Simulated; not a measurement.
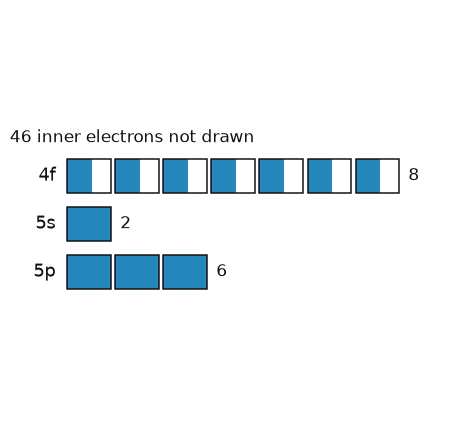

The outer shells as the input fills them: a box for each of the 2l + 1 orbitals, shaded by the share of the shell that is filled, with the electron count at the right.

## Atomic calculation for Dy⁴⁺

- system: the Dy⁴⁺ ion in the configuration [Xe] 4f8 (high spin).
- method: scalar-relativistic Kohn-Sham, BLYP, spin-polarised, spherical densities, point nucleus (the in-house radial solver)

### Input file
```
Z 66
configuration [Xe] 4f8
relativity scalar-relativistic
functional b88,lyp
spin polarised
nucleus point
c 137.035999084
```

Energies in input and log are in hartree, lengths in bohr.

### Output
```
1s      1   1.0000       -1974.23516900
2s      1   1.0000        -330.40883793
2p      1   3.0000        -293.37677652
3s      1   1.0000         -75.17057520
3p      1   3.0000         -63.80592748
3d      1   5.0000         -49.18274701
4s      1   1.0000         -16.54614731
4p      1   3.0000         -12.79249102
4d      1   5.0000          -7.68074436
4f      1   7.0000          -2.08734579
5s      1   1.0000          -3.53057146
5p      1   3.0000          -2.57064955
1s      2   1.0000       -1974.23517602
2s      2   1.0000        -330.40652460
2p      2   3.0000        -293.37511613
3s      2   1.0000         -75.07433744
3p      2   3.0000         -63.71007167
3d      2   5.0000         -49.10919235
4s      2   1.0000         -16.33338238
4p      2   3.0000         -12.58337551
4d      2   5.0000          -7.47677132
4f      2   1.0000          -1.90297309
5s      2   1.0000          -3.43732582
5p      2   3.0000          -2.50171252
Etot -12155.14090494667
Ekin 13116.201646062618
Encl -29626.70502473186
Eh 4617.625097198658
Exc -262.2626234760891
err 2.442630567070964e-09
it 15
```

### Orbitals

```tsv
orbital	occupation	energy (eV)	⟨r⟩ (bohr)	outer maximum (bohr)
1s down	1	−53721.7	0.02111	0.0134
1s up	1	−53721.7	0.02111	0.0134
2s up	1	−8990.9	0.08977	0.0760
2s down	1	−8990.8	0.08977	0.0760
2p up	3	−7983.2	0.07945	0.0617
2p down	3	−7983.1	0.07945	0.0617
3s up	1	−2045.5	0.2346	0.215
3s down	1	−2042.9	0.2345	0.215
3p up	3	−1736.2	0.2335	0.212
3p down	3	−1733.6	0.2333	0.212
3d up	5	−1338.3	0.2123	0.173
3d down	5	−1336.3	0.2120	0.173
4s up	1	−450.244	0.5286	0.494
4s down	1	−444.454	0.5288	0.493
4p up	3	−348.101	0.5594	0.515
4p down	3	−342.411	0.5599	0.515
4d up	5	−209.004	0.6043	0.533
4d down	5	−203.453	0.6057	0.533
5s up	1	−96.072	1.240	1.13
5s down	1	−93.534	1.255	1.14
5p up	3	−69.951	1.418	1.26
5p down	3	−68.075	1.440	1.28
4f up	7	−56.800	0.7546	0.527
4f down	1	−51.783	0.7766	0.530
```

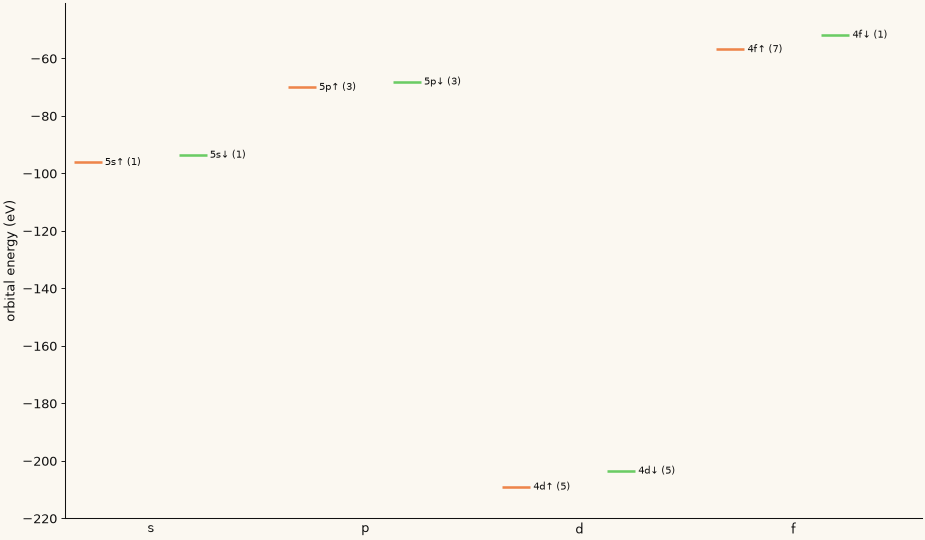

The outer levels are drawn by angular momentum (occupations in brackets, up spins at the left of each column and down spins at the right). The highest occupied level is 4f down at −51.8 eV. The highest 4 occupied levels, from the top down, are 4f down (−51.8 eV), 4f up (−56.8 eV), 5p down (−68.1 eV), 5p up (−70.0 eV). The largest exchange splitting (down less up) among the shells drawn in both spins is that of 4d, 5.55 eV.

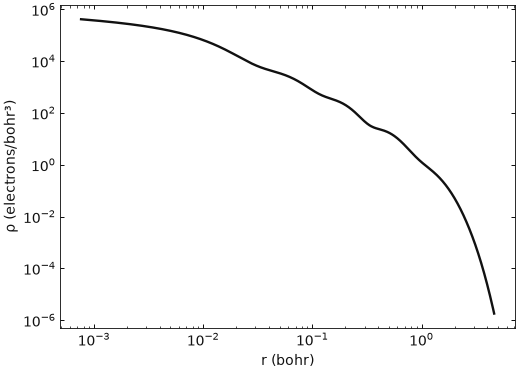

The electron density ρ(r) on a logarithmic scale. The density falls from 410000 electrons/bohr³ at the inner end (r = 0.00076 bohr) to 0.001 at r = 3.05 bohr, a common measure of the size of an atom or ion. The steps in the slope mark the shells; the radial density has its minima at 0.028, 0.12 and 0.35 bohr.

### Results in brief

- outcome: converged
- total energy: −12155.1409 hartree
- kinetic energy: 13116.2016 hartree
- electron–nucleus energy: −29626.7050 hartree
- Hartree energy: 4617.6251 hartree
- exchange–correlation energy: −262.262623 hartree
- radius at density 0.001 e/bohr³: 3.05 bohr
- SCF iterations: 15
- hardware: 1 CPU thread, shared host

The run behind this took 0.23 s of wall time on one thread (processor not recorded).
